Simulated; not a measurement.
# The substitutional impurity Mg_Si in SiO2 (P3_121) at charge +1

How does the lattice of SiO2 (P3_121) respond to Mg_Si at charge +1, and which states lie at the filling edge? The model is a cell of 72 host atoms with 1 Si taken out and 1 Mg put in.

Calculated with an electronic-structure code; plane-wave PAW DFT, r2SCAN; relaxation and single points of a defect supercell at fixed charge in a uniform background.

**1. The starting structure**

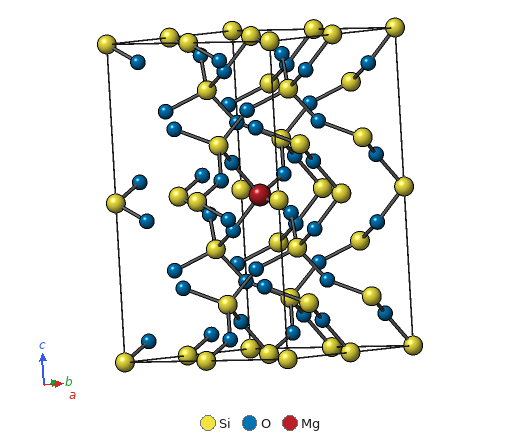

Start, viewed slightly off an axis; silicon yellow, oxygen blue, magnesium red. Bonds to atoms that aren't drawn are left out. Some periodic images of atoms are drawn too.

The cell holds 72 atoms: 23 Si, 48 O and 1 Mg. Its edges and angles: a = 9.842 Å, b = 9.842 Å, c = 10.833 Å, α = 90.0°, β = 90.0°, γ = 120.0°. It derives from SiO2 (space group P3_121). Nearest the centre at fractional (0.266, 0.266, 0.500): Mg10 at 0.00 Å, O9 at 1.61 Å, O14 at 1.61 Å, O16 at 1.62 Å, O4 at 1.62 Å, Si30 at 3.06 Å, Si38 at 3.06 Å, Si12 at 3.06 Å. The cell carries charge +1.

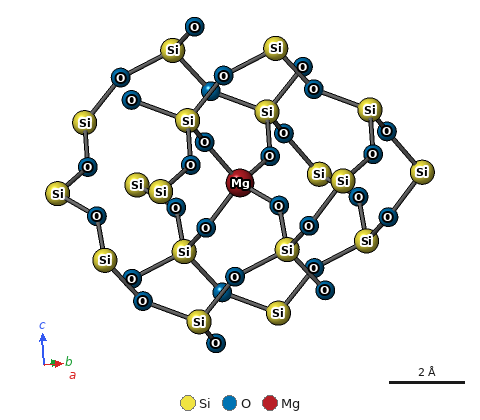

The atoms within 5 Å of the centre.

As a file:

```xyz
72
Lattice="9.8422 0.0000 0.0000 -4.9211 8.5236 0.0000 0.0000 0.0000 10.8331" Properties=species:S:1:pos:R:3 pbc="T T T"
Si    1.3066    2.2631    0.0000
Si   -1.1539    1.9987    3.6110
Si    2.3079    0.0000    1.8055
O     0.3072    1.7610    4.2497
O     0.7818    3.6474    0.6387
O    -1.0891    3.1152    2.4442
O     1.3715    1.1466    1.1668
O     3.2424    0.6144    2.9723
O     2.7678    2.5008    4.7778
Mg    1.3066    2.2631    5.4165
Si   -1.1539    1.9987    9.0276
Si    2.3079    0.0000    7.2220
O     0.3072    1.7610    9.6663
O     0.7818    3.6474    6.0552
O    -1.0891    3.1152    7.8608
O     1.3715    1.1466    6.5833
O     3.2424    0.6144    8.3889
O     2.7678    2.5008   10.1944
Si   -1.1539    6.5249    0.0000
Si   -3.6145    6.2605    3.6110
Si   -0.1527    4.2618    1.8055
O    -2.1533    6.0228    4.2497
O    -1.6787    7.9092    0.6387
O    -3.5496    7.3770    2.4442
O    -1.0891    5.4084    1.1668
O     0.7818    4.8762    2.9723
O     0.3072    6.7626    4.7778
Si   -1.1539    6.5249    5.4165
Si   -3.6145    6.2605    9.0276
Si   -0.1527    4.2618    7.2220
O    -2.1533    6.0228    9.6663
O    -1.6787    7.9092    6.0552
O    -3.5496    7.3770    7.8608
O    -1.0891    5.4084    6.5833
O     0.7818    4.8762    8.3889
O     0.3072    6.7626   10.1944
Si    6.2277    2.2631    0.0000
Si    3.7672    1.9987    3.6110
Si    7.2290    0.0000    1.8055
O     5.2283    1.7610    4.2497
O     5.7029    3.6474    0.6387
O     3.8320    3.1152    2.4442
O     6.2926    1.1466    1.1668
O     8.1635    0.6144    2.9723
O     7.6889    2.5008    4.7778
Si    6.2277    2.2631    5.4165
Si    3.7672    1.9987    9.0276
Si    7.2290    0.0000    7.2220
O     5.2283    1.7610    9.6663
O     5.7029    3.6474    6.0552
O     3.8320    3.1152    7.8608
O     6.2926    1.1466    6.5833
O     8.1635    0.6144    8.3889
O     7.6889    2.5008   10.1944
Si    3.7672    6.5249    0.0000
Si    1.3066    6.2605    3.6110
Si    4.7684    4.2618    1.8055
O     2.7678    6.0228    4.2497
O     3.2424    7.9092    0.6387
O     1.3715    7.3770    2.4442
O     3.8320    5.4084    1.1668
O     5.7029    4.8762    2.9723
O     5.2283    6.7626    4.7778
Si    3.7672    6.5249    5.4165
Si    1.3066    6.2605    9.0276
Si    4.7684    4.2618    7.2220
O     2.7678    6.0228    9.6663
O     3.2424    7.9092    6.0552
O     1.3715    7.3770    7.8608
O     3.8320    5.4084    6.5833
O     5.7029    4.8762    8.3889
O     5.2283    6.7626   10.1944
```

Known beforehand: the electronic dielectric constant, (2.49, 2.49, 2.52), and the static one, (4.64, 4.64, 4.86), computed on the host (DFPT, PBEsol, on the r2SCAN cell), and a cell off the functional's own equilibrium shifts the ionic part.

The cell's shortest repeat is 9.8 Å.

The run is spin-polarised, with the moment locked to 1 μB.

**2. Relaxation, r2SCAN**

Each atom starts 0.05 Å or so off its site in a random direction: a symmetric start keeps its symmetry, and would miss off-centre moves and Jahn–Teller distortions. Forces are taken at one point at (¼, ¼, ¼). The cell holds 1 electron fewer than the neutral one, with a uniform background that keeps it neutral on the whole. The electron count is odd, so at least one spin is unpaired; this run locks the moment at 1 μB.

Contents of qp1_M1.relax/input.yaml:

```yaml
crystal:
  lattice:
    - [4.92110207, 0.0, 0.0]
    - [-2.46055103, 4.2617994, 0.0]
    - [0.0, 0.0, 5.41653476]
  atoms:
    - { symbol: Si, position: [0.53102872, 0.53102872, 0.0] }
    - { symbol: Si, position: [0.0, 0.46897128, 0.66666667] }
    - { symbol: Si, position: [0.46897128, 0.0, 0.33333333] }
    - { symbol: O, position: [0.26903805, 0.413213, 0.78458424] }
    - { symbol: O, position: [0.586787, 0.85582505, 0.11791757] }
    - { symbol: O, position: [0.14417495, 0.73096195, 0.4512509] }
    - { symbol: O, position: [0.413213, 0.26903805, 0.21541576] }
    - { symbol: O, position: [0.73096195, 0.14417495, 0.5487491] }
    - { symbol: O, position: [0.85582505, 0.586787, 0.88208243] }
  supercell: [2, 2, 2]
  defects: [{ substitution: { at: 9, symbol: Mg } }]
total_charge: 1
basis:
  ecutwfc: 500
  xc_grid: 2
hamiltonian:
  xc: r2scan
  pseudopotentials: { kind: paw, paw: { folder: soft_1 } }
kpoints:
  mp_grid: { grid: [1, 1, 1], shift: [0.25, 0.25, 0.25] }
magnetization:
  spin_polarized: true
  initial_magnetization: 1
  spin_locking: { lock_magnetization: hard }
scf:
  occupations: { method: fixed }
  max_iter: 80
output:
  forces: true
  charged_corrections: { epsilon: [2.49, 2.49, 2.52], static_epsilon: [4.64, 4.64, 4.86] }
relax:
  f_tol: 0.02
  max_steps: 80
  random_displacement: { amplitude: 0.05, seed: 7386 }
checkpoint:
  write: "../qp1_M1.relax.run"
  compress: false
  write_wavefunctions: true
  write_every: 100000
```

Command:

```console
$ dft run input.yaml --threads 8 --pin off --max-ram 15073MiB --backend cpu --events-out ev --progress --plain --runs-dir out
```

Numbers of over 12 decimals in the logs are rounded to 6 here.

Log:

```text
[... repeated set-up lines and file paths are left out, and long positions are rounded to six places ...]
Warning: This run holds its total moment fixed (magnetization.spin_locking.lock_magnetization: hard) and mixes its density by anderson or broyden (scf.mixing.algorithm, typed or taken by auto). [...]
Engine: dft, x86_64-unknown-linux-gnu
Pseudopotentials: kind: paw
Pseudopotential: Si, paw, valence charge 4, recommended cutoff 500 eV (meta_gga), soft_1/Si.paw
Pseudopotential: O, paw, valence charge 6, recommended cutoff 500 eV (meta_gga), soft_1/O.paw
Pseudopotential: Mg, paw, valence charge 10, recommended cutoff 500 eV (meta_gga), soft_1/Mg.paw
Functional definition: r2SCAN
  parameter k0 = 0.174
  parameter k1 = 0.065
  parameter a1 = 4.9479
  exchange = r2scan_x(k0 = k0, k1 = k1, a1 = a1)
  correlation = r2scan_c
Crystal: 72 atoms, lattice volume = 908.797 Å³
Basis set: ecut = 500 eV, 23025 PW (Γ), exchange–correlation on 144×144×160 points (8 copies of the dense FFT grid, shifted against one another)
Bands: 267, of which v1, the nominal top of the filled ones, is band 195 counted from 1 (194 counted from 0)
Symmetry: 1 space group operations
k-points: 1
Non-local potential: Si, projectors of the file, l = 0: 2, l = 1: 2, l = 2: 1
Non-local potential: O, projectors of the file, l = 0: 2, l = 1: 2, l = 2: 1
Non-local potential: Mg, projectors of the file, l = 0: 3, l = 1: 2, l = 2: 1
PAW form: soft (Blöchl's): semilocal exchange-correlation on the pseudo side does not see the compensation charge
PAW frozen core: Si, regenerated for the run's functional (the file was generated under x = pbe(κ = 0.804, μ = 0.219515), c = pbe(β = 0.066725))
PAW frozen core: O, regenerated for the run's functional (the file was generated under x = pbe(κ = 0.804, μ = 0.219515), c = pbe(β = 0.066725))
PAW frozen core: Mg, regenerated for the run's functional (the file was generated under x = pbe(κ = 0.804, μ = 0.219515), c = pbe(β = 0.066725))
PAW one-centre angular grid: Si, 302 points (default); XC on 160 Gauss nodes
PAW one-centre angular grid: O, 302 points (default); XC on 160 Gauss nodes
PAW one-centre angular grid: Mg, 302 points (default); XC on 224 Gauss nodes
Initial density: superposition of atomic densities (chi_scale 0.1, normalization cell, long waves kept (reshape's long-wave potential 0.29 eV rms))
Starting moments: Σ|m| = 1 μB on 72 of 72 sites
Initial wavefunctions: pseudopotential atomic-orbital guess
Functional: x = r2scan, c = r2scan; τ floored in thin density (d = 2e-4 eV/Å³)
SCF iter   1: F=—  HF=-44034.303190 eV  |F-HF|=—  |Δ(HF+E_count)|=         —  Δρ=6.83e-2 (↑6.81e-2 ↓6.83e-2)  dr2=1.82e2  dr2_τ=4.15e0  dr2_m=1.40e-1  M=1.000 μB ∫|m|=1.021 μB  β_m=1.20  ethr=3.10e-3  ⟨swp⟩=5.0  Hψ=1732  notcnv=0  defer=136
preconditioner: auto → Resta (q_TF=auto, 2.368 Å⁻¹)  ε∞=2.6  [insulator: Δε(μ)=0.033 eV  Ē_g=19.118 eV  n_scr=212 (ndim 8)  ℏωp=24.0 eV  f_vac=0.004  ε∞_Penn≈2.6]
spin=Collinear: Resta preconditioning applied to the charge; magnetization (m = ρ↑ − ρ↓) channel mixes plain (no charge-response kernel on spin).
SCF iter   2: F=—  HF=-44000.667301 eV  |F-HF|=—  |Δ(HF+E_count)|=    3.36e1  Δρ=3.98e-2 (↑3.49e-2 ↓3.98e-2)  dr2=4.75e1  dr2_τ=7.56e-1  dr2_m=4.90e-1  M=1.000 μB ∫|m|=1.248 μB  β_m=1.20  ethr=3.10e-3  ⟨swp⟩=3.0  Hψ=950  notcnv=0  defer=141  κ⁻¹=1.0e0(r=1)
SCF iter   3: F=—  HF=-43997.668712 eV  |F-HF|=—  |Δ(HF+E_count)|=    3.00e0  Δρ=3.29e-2 (↑2.47e-2 ↓3.29e-2)  dr2=3.31e1  dr2_τ=5.22e-1  dr2_m=5.84e-1  M=1.000 μB ∫|m|=1.244 μB  β_m=1.20  ethr=3.10e-3  ⟨swp⟩=2.5  Hψ=945  notcnv=0  defer=141  κ⁻¹=5.1e-1(r=2)
SCF iter   4: F=—  HF=-43996.793371 eV  |F-HF|=—  |Δ(HF+E_count)|=   8.75e-1  Δρ=2.25e-2 (↑1.79e-2 ↓2.25e-2)  dr2=1.32e1  dr2_τ=2.43e-1  dr2_m=3.43e-1  M=1.000 μB ∫|m|=1.285 μB  β_m=1.20  ethr=3.10e-3  ⟨swp⟩=2.0  Hψ=844  notcnv=0  defer=141  κ⁻¹=1.5e-1(r=3)
SCF iter   5: F=—  HF=-43996.737211 eV  |F-HF|=—  |Δ(HF+E_count)|=   5.62e-2  Δρ=1.86e-2 (↑1.43e-2 ↓1.86e-2)  dr2=8.37e0  dr2_τ=1.63e-1  dr2_m=3.61e-1  M=1.000 μB ∫|m|=2.067 μB  β_m=1.20  ethr=3.10e-3  ⟨swp⟩=2.0  Hψ=551  notcnv=0  defer=141  κ⁻¹=9.0e-2(r=4)
SCF iter   6: F=—  HF=-43996.671676 eV  |F-HF|=—  |Δ(HF+E_count)|=   6.55e-2  Δρ=1.29e-2 (↑1.19e-2 ↓1.29e-2)  dr2=4.20e0  dr2_τ=6.51e-2  dr2_m=1.55e-1  M=1.000 μB ∫|m|=1.978 μB  β_m=1.20  ethr=2.15e-3  ⟨swp⟩=2.0  Hψ=554  notcnv=0  defer=141  κ⁻¹=1.2e-2(r=5)
SCF iter   7: F=—  HF=-43996.817290 eV  |F-HF|=—  |Δ(HF+E_count)|=   1.46e-1  Δρ=8.56e-3 (↑8.56e-3 ↓6.80e-3)  dr2=1.13e0  dr2_τ=2.30e-2  dr2_m=7.41e-2  M=1.000 μB ∫|m|=2.406 μB  β_m=1.20  ethr=1.08e-3  ⟨swp⟩=2.0  Hψ=701  notcnv=0  defer=141  κ⁻¹=7.4e-3(r=6)
SCF iter   8: F=—  HF=-43996.928874 eV  |F-HF|=—  |Δ(HF+E_count)|=   1.12e-1  Δρ=5.39e-3 (↑5.01e-3 ↓5.39e-3)  dr2=5.66e-1  dr2_τ=9.39e-3  dr2_m=3.50e-2  M=1.000 μB ∫|m|=2.589 μB  β_m=1.20  ethr=2.90e-4  ⟨swp⟩=2.5  Hψ=700  notcnv=0  defer=141  κ⁻¹=2.5e-3(r=7)
SCF iter   9: F=—  HF=-43997.029483 eV  |F-HF|=—  |Δ(HF+E_count)|=   1.01e-1  Δρ=3.84e-3 (↑3.04e-3 ↓3.84e-3)  dr2=2.56e-1  dr2_τ=4.37e-3  dr2_m=2.56e-2  M=1.000 μB ∫|m|=2.720 μB  β_m=1.20  ethr=1.46e-4  ⟨swp⟩=2.5  Hψ=706  notcnv=0  defer=141  κ⁻¹=1.0e-3(r=8)
SCF iter  10: F=—  HF=-43997.090554 eV  |F-HF|=—  |Δ(HF+E_count)|=   6.11e-2  Δρ=4.15e-3 (↑1.97e-3 ↓4.15e-3)  dr2=2.96e-1  dr2_τ=3.74e-3  dr2_m=2.13e-2  M=1.000 μB ∫|m|=2.756 μB  β_m=1.20  ethr=6.58e-5  ⟨swp⟩=2.0  Hψ=863  notcnv=0  defer=141  κ⁻¹=4.7e-4(r=8)
SCF iter  11: F=—  HF=-43997.116231 eV  |F-HF|=—  |Δ(HF+E_count)|=   2.57e-2  Δρ=2.44e-3 (↑1.82e-3 ↓2.44e-3)  dr2=1.38e-1  dr2_τ=1.31e-3  dr2_m=4.94e-3  M=1.000 μB ∫|m|=2.746 μB  β_m=1.20  ethr=6.58e-5  ⟨swp⟩=2.5  Hψ=723  notcnv=0  defer=141  κ⁻¹=5.1e-4(r=8)
SCF iter  12: F=—  HF=-43997.137698 eV  |F-HF|=—  |Δ(HF+E_count)|=   2.15e-2  Δρ=1.87e-3 (↑1.87e-3 ↓1.18e-3)  dr2=3.79e-2  dr2_τ=7.26e-4  dr2_m=6.82e-3  M=1.000 μB ∫|m|=2.749 μB  β_m=1.20  ethr=3.55e-5  ⟨swp⟩=3.0  Hψ=705  notcnv=0  defer=141  κ⁻¹=3.1e-4(r=8)
SCF iter  13: F=—  HF=-43997.152208 eV  |F-HF|=—  |Δ(HF+E_count)|=   1.45e-2  Δρ=1.82e-3 (↑1.82e-3 ↓9.95e-4)  dr2=3.44e-2  dr2_τ=4.97e-4  dr2_m=5.07e-3  M=1.000 μB ∫|m|=2.754 μB  β_m=1.20  ethr=9.74e-6  ⟨swp⟩=3.0  Hψ=781  notcnv=0  defer=141  κ⁻¹=1.6e-4(r=8)
SCF iter  14: F=—  HF=-43997.162039 eV  |F-HF|=—  |Δ(HF+E_count)|=   9.83e-3  Δρ=1.77e-3 (↑1.77e-3 ↓1.02e-3)  dr2=3.34e-2  dr2_τ=4.24e-4  dr2_m=4.60e-3  M=1.000 μB ∫|m|=2.769 μB  β_m=1.20  ethr=8.85e-6  ⟨swp⟩=3.0  Hψ=705  notcnv=0  defer=141  κ⁻¹=1.8e-4(r=8)
[...]
SCF iter   4: F=—  HF=-44004.864071 eV  |F-HF|=—  |Δ(HF+E_count)|=   6.17e-6  Δρ=8.86e-5 (↑7.21e-5 ↓8.86e-5)  dr2=1.59e-4  dr2_τ=1.89e-6  dr2_m=3.54e-6  M=1.000 μB ∫|m|=3.306 μB  β_m=1.20  ethr=6.68e-8  ⟨swp⟩=2.0  Hψ=596  notcnv=0  defer=134  κ⁻¹=1.2e-2(r=3)
SCF iter   5: F=—  HF=-44004.864090 eV  |F-HF|=—  |Δ(HF+E_count)|=   1.98e-5  Δρ=2.36e-4 (↑3.85e-5 ↓2.36e-4)  dr2=7.60e-4  dr2_τ=1.39e-5  dr2_m=1.08e-4  M=1.000 μB ∫|m|=3.305 μB  β_m=1.20  ethr=4.09e-8  ⟨swp⟩=2.0  Hψ=786  notcnv=0  defer=134  κ⁻¹=3.1e-3(r=4)
SCF iter   6: F=—  HF=-44004.864074 eV  |F-HF|=—  |Δ(HF+E_count)|=   1.61e-5  Δρ=4.53e-5 (↑2.16e-5 ↓4.53e-5)  dr2=3.18e-5  dr2_τ=5.54e-7  dr2_m=3.36e-6  M=1.000 μB ∫|m|=3.306 μB  β_m=1.20  ethr=4.09e-8  ⟨swp⟩=2.0  Hψ=680  notcnv=0  defer=134  κ⁻¹=1.9e-3(r=5)
SCF iter   7: F=—  HF=-44004.864801 eV  |F-HF|=—  |Δ(HF+E_count)|=   7.26e-4  Δρ=1.69e-5 (↑1.16e-5 ↓1.69e-5)  dr2=3.86e-6  dr2_τ=1.14e-7  dr2_m=4.18e-7  M=1.000 μB ∫|m|=3.306 μB  β_m=1.20  ethr=8.19e-9  ⟨swp⟩=2.0  Hψ=628  notcnv=0  defer=134  κ⁻¹=6.0e-4(r=6)
SCF iter   8: F=—  HF=-44004.864801 eV  |F-HF|=—  |Δ(HF+E_count)|=   5.59e-7  Δρ=8.66e-6 (↑7.59e-6 ↓8.66e-6)  dr2=1.18e-6  dr2_τ=2.11e-8  dr2_m=2.00e-8  M=1.000 μB ∫|m|=3.306 μB  β_m=1.20  ethr=9.93e-10  ⟨swp⟩=2.0  Hψ=718  notcnv=0  defer=134  κ⁻¹=1.7e-4(r=7)
SCF iter   9: F=—  HF=-44004.864802 eV  |F-HF|=—  |Δ(HF+E_count)|=   3.50e-7  Δρ=6.04e-6 (↑4.18e-6 ↓6.04e-6)  dr2=5.46e-7  dr2_τ=1.12e-8  dr2_m=4.46e-8  M=1.000 μB ∫|m|=3.306 μB  β_m=1.20  ethr=3.04e-10  ⟨swp⟩=2.0  Hψ=723  notcnv=0  defer=134  κ⁻¹=5.3e-5(r=8)
SCF iter  10: F=-44004.864802 eV  HF=-44004.864802 eV  |F-HF|=1.41e-9  |Δ(HF+E_count)|=   1.32e-7  Δρ=2.40e-6 (↑1.52e-6 ↓2.40e-6)  dr2=9.72e-8  dr2_τ=1.48e-9  dr2_m=5.17e-9  M=1.000 μB ∫|m|=3.306 μB  ethr=2.57e-11  ⟨swp⟩=2.5  Hψ=1667  notcnv=0
SCF 10 converged in 10 iterations: F = -44004.864802 eV  dr2 = 9.72e-8
relax step  10: F+E_penalty+E_count = -44004.86480167 eV  Δ(F+E_penalty+E_count) = -3.997e-4 eV  max|allowed force component| = 1.039e-2 eV/Å  Δτ_max = 0.0039 Å  (10 SCF iters, accepted)
NSCF: frozen V_eff on 1 k-points
the band table was solved once a step of the walk had ended and its energy, with any forces and stress, was formed, with the checks that follow a solve (2904 applications of the Hamiltonian). They found nothing against the state; [...]
iter 1 solved again at ethr=2.50e-11 eV; its pass at ethr=3.10e-3 eV (dr2=9.72e-8 eV) is discarded
SCF iter   1: F=—  HF=-44004.864802 eV  |F-HF|=—  |Δ(HF+E_count)|=         —  Δρ=2.40e-6 (↑1.52e-6 ↓2.40e-6)  dr2=9.72e-8  dr2_τ=1.48e-9  dr2_m=5.17e-9  M=1.000 μB ∫|m|=3.306 μB  β_m=1.20  ethr=2.50e-11  ⟨swp⟩=1.0  Hψ=1490  notcnv=0
SCF iter   2: F=-44004.864802 eV  HF=-44004.864802 eV  |F-HF|=2.12e-8  |Δ(HF+E_count)|=   1.12e-8  Δρ=1.55e-6 (↑1.26e-6 ↓1.55e-6)  dr2=3.77e-8  dr2_τ=6.28e-10  dr2_m=1.82e-9  M=1.000 μB ∫|m|=3.306 μB  ethr=2.50e-11  ⟨swp⟩=3.0  Hψ=1258  notcnv=0
SCF 11 converged in 2 iterations: F = -44004.864802 eV  dr2 = 3.77e-8
NSCF: frozen V_eff on 1 k-points
the band table was solved once a step of the walk had ended and its energy, with any forces and stress, was formed, with the checks that follow a solve (1866 applications of the Hamiltonian). They found nothing against the state; [...]
SCF converged after 2 iterations
Stability not checked: this state was not tested for a lower state beside it, because the mixer in use, unlike msr1, does not test its closes by its own steps (another_mixer; see scf.mixing.algorithm and scf.lower_state_search)
Magnetization: 1.0000 μB (195.0000 up, 194.0000 down)
Absolute magnetization: 3.3053 μB (∫|ρ↑−ρ↓|, with the PAW one-centre terms)
Spin contamination: 1.0139 ħ² per cell (⟨S²⟩ above its minimum at these occupations)
Per-site moments (μB) at R_I (Å): [(-8.41192704182348e-5, 0.666647), (-0.00255208, 0.662184), (5.2306880866715876e-5, 0.663741), [... 69 left out ...]
Free energy (F): -44004.864802 eV
Harris-Foulkes:  -44004.864802 eV  (|F-HF|=2.12e-8)
Internal energy: -44004.864802 eV  (E = F + TS)
E sigma→0 (E₀):  -44004.864802 eV
Fermi energy:    2.245196 (↑ 1.973763, ↓ 2.245196) eV
--- Per-component energies (eV) ---
  E_band       = -2297.858666
  E_kinetic    = 9395.672190
  E_local      = -25042.512054  (includes V_loc(G=0)·N_el)
  E_nonlocal   = 3165.003621
  E_hartree    = 9150.032947
  E_xc         = -4679.903639
  E_vxc        = -6188.029492  (∫ρ·V_xc dr)
  E_paw        = -20183.174230  (= ΣΔE_a)
  E_vpaw       = -2316.439586  (= ΣTr[D̂ρ^β])
  E_aug_tail   = 0.013493  (compensation charges beyond the density's cutoff)
  E_vtau       = 388.368544  (kinetic-family band-sum trace: ∫τ·v_τ [+ j·A + Jᵃ·Aᵃ] dr)
  E_ewald      = -15806.679786
  E_core_change = -3.317343  (= ΣΔE_core)
  E_smearing   = -0.000000  (= −TS)
  E_closure    = -0.000000  (closes the sum)
  E_deformation_potential = 11.840971  (in the stress; not in F)
  Σ components = -44004.864802   (vs F -44004.864802, Δ=0.00e0)
--- Forces (eV/Å), atoms counted from 1 ---
  atom   1  Si    -0.00151711    -0.00297762    -0.00452274
  atom   2  Si    -0.00187294     0.00616710     0.00677785
  [... 1 atom left out ...]
  atom   4  O      0.00152690     0.00050460    -0.00031526
  [... 4 atoms left out ...]
  atom   9  O     -0.00727363    -0.00464207    -0.00320930
  atom  10  Mg     0.00385411     0.00220838    -0.00294391
  [... 1 atom left out ...]
  atom  12  Si     0.00932285    -0.00871888    -0.00513123
  [... 1 atom left out ...]
  atom  14  O      0.00153341    -0.00324675    -0.00168970
  [... 1 atom left out ...]
  atom  16  O     -0.00620155     0.00365272     0.00308136
  [... 13 atoms left out ...]
  atom  30  Si    -0.00931270    -0.00849971    -0.00693093
  [... 1 atom left out ...]
  atom  32  O      0.00288191     0.00368504     0.00993258
  [... 5 atoms left out ...]
  atom  38  Si     0.00661750     0.00026121     0.01000814
  [... 34 atoms left out ...]
  max |Σ_I F_I| component: 8.24e-4 eV/Å
--- Charged-cell corrections in eV (Makov–Payne, q = +1.000 e, ε = [4.640, 4.640, 4.860]) ---
  F (periodic)     = -44004.864802  (uncorrected; the corrections below are reported, never added to it)
  E_corr1          = +0.447975  (monopole, q²α_M/2ε̄L, of the cell on which ε is isotropic)
  F Makov-Payne    = -44004.416827  (F + E_corr1; no measured alignment; for a localised charge, not one spread in a band: unchecked)
  no potential alignment in this run, which stands beside a crystal: run the host's input off dft write-host-input, and read the two finished runs by dft place-levels (neither reads a slab, a wire or a sheet, whose cell leaves a vacuum)
--- Band table (eV) ---
  k-point 0 ↑: bands = ["-72.3425", "-37.4852", "-37.4517", "-37.4486", [... 259 left out ...] "14.8410", "14.9021", "14.9582", "14.9841"]
  k-point 0 ↓: bands = ["-72.3454", "-37.4882", "-37.4567", "-37.4526", [... 259 left out ...] "14.8570", "14.8982", "14.9590", "14.9931"]
--- Relaxed structure (10 steps of the walk, 10 accepted, 0 SCFs on fresh bases) ---
  F+E_penalty+E_count = -44004.86480167 eV   max|allowed force component| = 1.039e-2 eV/Å
  atoms:
    - { symbol: Si, position: [0.273251, 0.273190, -0.000399] }
    - { symbol: Si, position: [-0.004467, 0.225087, 0.326369] }
    [... 1 atom left out ...]
    - { symbol: O, position: [0.135197, 0.196570, 0.373001] }
    [... 4 atoms left out ...]
    - { symbol: O, position: [0.484429, 0.320168, 0.429841] }
    - { symbol: Mg, position: [0.288373, 0.288356, 0.498688] }
    [... 1 atom left out ...]
    - { symbol: Si, position: [0.225263, -0.003702, 0.672157] }
    [... 1 atom left out ...]
    - { symbol: O, position: [0.318476, 0.482409, 0.568889] }
    [... 1 atom left out ...]
    - { symbol: O, position: [0.197982, 0.136703, 0.625536] }
    [... 13 atoms left out ...]
    - { symbol: Si, position: [0.224492, 0.519295, 0.677901] }
    [... 1 atom left out ...]
    - { symbol: O, position: [0.290150, 0.938701, 0.556967] }
    [... 5 atoms left out ...]
    - { symbol: Si, position: [0.520041, 0.224529, 0.321031] }
    [... 34 atoms left out ...]
```

It took 3.6 min on 8 threads of Intel Xeon Platinum 8223CL at 3.00GHz (Skylake/Cascade Lake), shared host; peak memory 3.8 GiB; 27 min of CPU time.

[end of part 1 of 2]

[Logs are printed without paths, hosts, clocks, repeated set-up lines and the standing remarks that a program may print on its own settings, such as how far it seeks lower states.]

[Hosts, paths, dates, database ids (printed as entryN), source tags and the programs' standing remarks are cut or masked in the printed files.]

[A defect's name tells the site on which it was built; relaxed atoms can leave that site.]

[For some hosts the program warned that the k-mesh of the response run may be too coarse for force constants and the static dielectric constant; such warnings are not shown here.]
